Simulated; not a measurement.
**Single-point calculation of HBr**

HBr (Cmc2₁, 8 atoms in the cell), computed with DFT PBEsol, scalar-relativistic, plane waves, PAW, no spin polarisation.

The structure derives from an entry of the Crystallography Open Database. It belongs to a series of runs on one base structure; here: band edges sought over the zone. Figures and captions count atoms from 1; the log counts them from 0 in places.

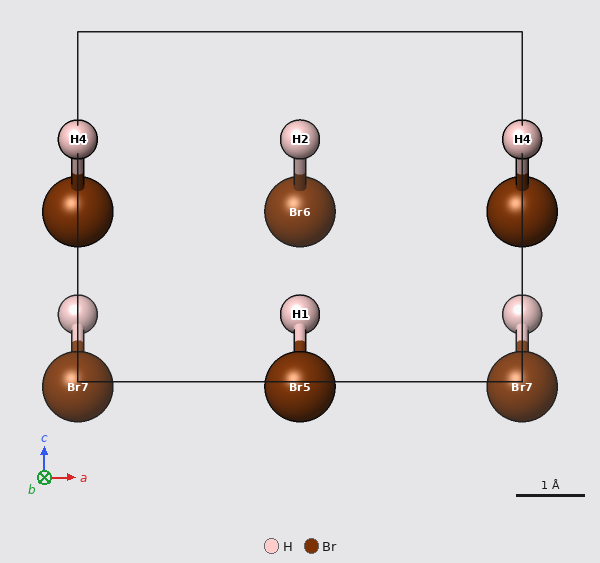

The structure (ball-and-stick view of the cell of the calculation, along the b axis; atoms are numbered from 1 in the order of the input). An atom can appear more than once, as a periodic image. Near neighbours in the periodic cell (some may lie outside the picture): H has 1 Br at 1.50 Å; Br has 1 H at 1.50 Å.

### Input
```yaml
crystal:
  lattice:
    - [6.5960390953, 0.0, 0.0]
    - [0.0, 5.3088814234, 0.0]
    - [0.0, 0.0, 5.1960693061]
  atoms:
    - { symbol: H, position: [0.5, 0.4603556492, 0.1925481569] }
    - { symbol: H, position: [0.5, 0.5396443508, 0.6925481569] }
    - { symbol: H, position: [0.0, 0.9603556492, 0.1925481569] }
    - { symbol: H, position: [0.0, 0.0396443508, 0.6925481569] }
    - { symbol: Br, position: [0.5, 0.2630333396, 0.9864518431] }
    - { symbol: Br, position: [0.5, 0.7369666604, 0.4864518431] }
    - { symbol: Br, position: [0.0, 0.7630333396, 0.9864518431] }
    - { symbol: Br, position: [0.0, 0.2369666604, 0.4864518431] }
basis:
  ecutwfc: 420
kpoints:
  mp_grid: { grid: [4, 4, 6] }
  band_path: { path: [VBM, CBM], npoints: 2 }
hamiltonian:
  xc: pbesol
scf:
  occupations: { method: gaussian, width: 0.02 }
output:
  forces: true
  stress: true
  eigenvalues: true
checkpoint:
  read: start.run
  write: ck
  compress: false
  write_wavefunctions: false
  write_every: 100000
```

Machine: 1 thread of Arm Neoverse V1, 24 GiB of memory available, shared host.

Command:
```bash
dft run input.yaml --threads 1 --pin off --max-ram 2560MiB --backend cpu --events-out ev --progress --plain --runs-dir out
```

### What the program printed
```
Engine: dft, aarch64-unknown-linux-gnu
Pseudopotentials: kind: paw
Pseudopotential: H, paw, valence charge 1, recommended cutoff 420 eV (normal), H.paw
Pseudopotential: Br, paw, valence charge 7, recommended cutoff 420 eV (normal), Br.paw
Functional definition: PBEsol
  exchange = pbesol_x
  correlation = pbesol_c
Crystal: 8 atoms, lattice volume = 181.954 Å³
Basis set: ecut = 420 eV, 3587 PW (Γ), exchange–correlation on 90×72×72 points (8 copies of the dense FFT grid, shifted against one another)
Bands: 24, of which v1, the nominal top of the filled ones, is band 16 counted from 1 (15 counted from 0)
Symmetry: 8 space group operations
Space group: Cmc21 (ITA 36), of the structure as read, at distance tolerance 5.7e-5 Å
k-points: 36 of 96 (time reversal used)
Non-local potential: H, projectors of the file, l = 0: 2, l = 1: 1
Non-local potential: Br, projectors of the file, l = 0: 2, l = 1: 2, l = 2: 2
PAW form: soft (Blöchl's): semilocal exchange-correlation on the pseudo side does not see the compensation charge
PAW frozen core: Br, regenerated for the run's functional, and the local potential with it (the file was generated under x = pbe(κ = 0.804, μ = 0.2195149727645171), c = pbe(β = 0.06672455060314922))
PAW one-centre angular grid: H, 110 points (default); XC on 64 Gauss nodes
PAW one-centre angular grid: Br, 110 points (default); XC on 64 Gauss nodes
Initial density: read from a saved state, or passed on in memory by an earlier SCF of this step, an earlier step, the calling program or the single point that the run made first
Stability of the state it starts from, as read at its close in the unpolarized treatment: not read negative (Ritz values of 1 − χ₀K, real part plus size of imaginary part, from 0.98 to 1.5, by its mixing steps under the symmetry group of the SCF that read it)
Initial wavefunctions: pseudopotential atomic-orbital guess
Functional: x = pbesol(κ = 0.804, μ = 0.12345679012345678), c = pbesol(β = 0.046)
iter 1 solved again at ethr=1.22e-6 eV; its pass at ethr=3.10e-3 eV (dr2=3.91e-4 eV) is discarded
SCF iter   1: F=—  HF=-11010.474581 eV  |F-HF|=—  |Δ(HF+E_count)|=         —  Δρ=6.66e-6  dr2=7.01e-8  ethr=1.22e-6  ⟨swp⟩=3.9  Hψ=7716  notcnv=0
eigensolver tolerance schedule: the retry pair's looser diagonalisation over-reported the residual by 5580.80 of it (diagonalisation noise at an unbounded share of the residual, at the tolerance the schedule requests for it); recorded, not acted on — ethr = c·dr2/N_el stays at c = 1.0e-1
preconditioner: auto → Resta (q_TF=auto, 2.042 Å⁻¹)  ε∞=2.7  [insulator: Δε(μ)=4.776 eV  Ē_g=12.099 eV  σ=0.020 eV  W_gap=1.00  n_scr=28 (ndim 8)  ℏωp=15.6 eV  f_vac=0.023  D(μ)=0.00/eV (n_scr^D=0)  ε∞_Penn≈2.7]
SCF iter   2: F=—  HF=-11010.474580 eV  |F-HF|=—  |Δ(HF+E_count)|=   8.58e-7  Δρ=3.12e-6  dr2=1.32e-8  ethr=2.19e-10  ⟨swp⟩=8.8  Hψ=4648  notcnv=0
SCF iter   3: F=-11010.474580 eV  HF=-11010.474580 eV  |F-HF|=1.12e-8  |Δ(HF+E_count)|=   2.23e-8  Δρ=1.31e-6  dr2=3.24e-9  ethr=4.13e-11  ⟨swp⟩=2.3  Hψ=2909  notcnv=0
SCF 1 converged in 3 iterations: F = -11010.474580 eV  dr2 = 3.24e-9
  greatest PAW one-centre occupation: 0.915 electrons in one spin orbital (limit 2), on the Br atom at site 7 (counted from 0), in its partial waves of l = 0
NSCF: frozen V_eff on 64 k-points
NSCF: frozen V_eff on 64 k-points
NSCF: frozen V_eff on 64 k-points
NSCF: frozen V_eff on 60 k-points
NSCF: frozen V_eff on 18 k-points
NSCF: frozen V_eff on 14 k-points
NSCF: frozen V_eff on 18 k-points
NSCF: frozen V_eff on 10 k-points
NSCF: frozen V_eff on 18 k-points
NSCF: frozen V_eff on 3 k-points
NSCF: frozen V_eff on 3 k-points
SCF converged after 3 iterations
Free energy (F): -11010.474580 eV
Harris-Foulkes:  -11010.474580 eV  (|F-HF|=1.12e-8)
Internal energy: -11010.474580 eV  (E = F + TS)
E sigma→0 (E₀):  -11010.474580 eV
Fermi energy:    1.775722 eV
--- Per-component energies (eV) ---
  E_band       = -173.690382
  E_kinetic    = 579.193260
  E_local      = -1118.903252  (includes V_loc(G=0)·N_el)
  E_nonlocal   = 288.818000
  E_hartree    = 290.810636
  E_xc         = -1076.984658
  E_vxc        = -455.349570  (∫ρ·V_xc dr)
  E_paw        = -8813.481344  (= ΣΔE_a)
  E_vpaw       = -49.066767  (= ΣTr[D̂ρ^β])
  E_aug_tail   = -0.003879  (compensation charges beyond the density's cutoff)
  E_ewald      = -1160.292426
  E_core_change = 0.369081  (= ΣΔE_core)
  E_smearing   = -0.000000  (= −TS)
  E_closure    = 0.000000  (closes the sum)
  Σ components = -11010.474580   (vs F -11010.474580, Δ=0.00e0)
--- Forces (eV/Å), atoms counted from 1 ---
  atom   1  H     -0.00000000     0.00160317     0.00091861
  atom   2  H      0.00000000    -0.00160317     0.00091861
  atom   3  H     -0.00000000     0.00160317     0.00091861
  atom   4  H      0.00000000    -0.00160317     0.00091861
  atom   5  Br     0.00000000    -0.00242747    -0.00092828
  atom   6  Br    -0.00000000     0.00242747    -0.00092828
  atom   7  Br     0.00000000    -0.00242747    -0.00092828
  atom   8  Br    -0.00000000     0.00242747    -0.00092828
  max |Σ_I F_I| component: 3.87e-5 eV/Å
--- Stress (GPa, compression-positive) ---
        0.020513       0.000000       0.000000
        0.000000      -0.001996       0.000000
        0.000000       0.000000      -0.003249
  P = ⅓ Tr σ = 0.0051 GPa (0.051 kbar)
--- Band table (eV; the first three rows and the last of 36) ---
  k-point 0: bands = ["-14.7234", "-14.4907", "-13.8029", "-13.7952", "-5.3759", "-5.0850", "-4.8235", "-4.4211", "-2.4810", "-1.3036", "-1.1689", "-0.9618", "-0.9399", "-0.9245", "-0.8738", "-0.6123", "4.1638", "4.6280", "4.7398", "5.0482", "6.1658", "6.2018", "7.4816", "7.5578"]
  k-point 1: bands = ["-14.6680", "-14.4473", "-13.8656", "-13.8517", "-5.2794", "-5.0563", "-4.8164", "-4.4306", "-2.3942", "-1.4253", "-1.2704", "-1.1209", "-1.0840", "-1.0111", "-0.9148", "-0.6305", "4.6174", "4.8208", "5.1183", "5.2169", "6.5257", "6.6033", "7.6122", "7.7586"]
  k-point 2: bands = ["-14.5126", "-14.3268", "-14.0510", "-13.9830", "-5.0260", "-4.9766", "-4.8213", "-4.5065", "-2.1457", "-1.6250", "-1.4957", "-1.4414", "-1.3567", "-1.3483", "-0.8482", "-0.6834", "5.4526", "5.6790", "5.7935", "5.9504", "7.1736", "7.5002", "7.8167", "8.0035"]
  k-point 35: bands = ["-14.2116", "-14.2116", "-14.2116", "-14.2116", "-5.1471", "-5.1471", "-5.1471", "-5.1471", "-1.3115", "-1.3115", "-1.3115", "-1.3115", "-0.8126", "-0.8126", "-0.8126", "-0.8126", "5.0443", "5.0443", "5.0443", "5.0443", "7.4181", "7.4181", "7.4181", "7.4181"]
```

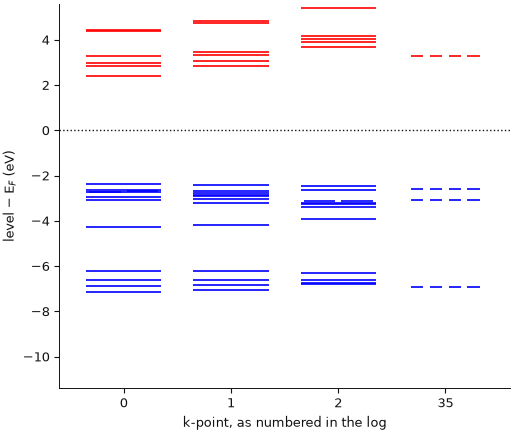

Kohn–Sham levels near the Fermi level (dotted) at the few k-points that the log prints; levels within 0.02 eV of each other stand side by side. Among these points the highest filled and lowest empty levels are 4.78 eV apart, which is the gap on the mesh.

### Results in brief

| quantity | value |
| --- | --- |
| outcome | converged |
| space group (tolerance 0.01 Å) | Cmc2₁ (36) |
| electrons treated | 32 |
| free energy | −11010.4746 eV |
| Fermi energy | 1.776 eV |
| gap on the k-point mesh | 4.78 eV |
| gap on the band path | 4.78 eV |
| pressure | 0.01 GPa |
| largest force (length of the vector) | 0.003 eV/Å |
| wall time | 80 s |
| peak memory | 0.4 GiB |
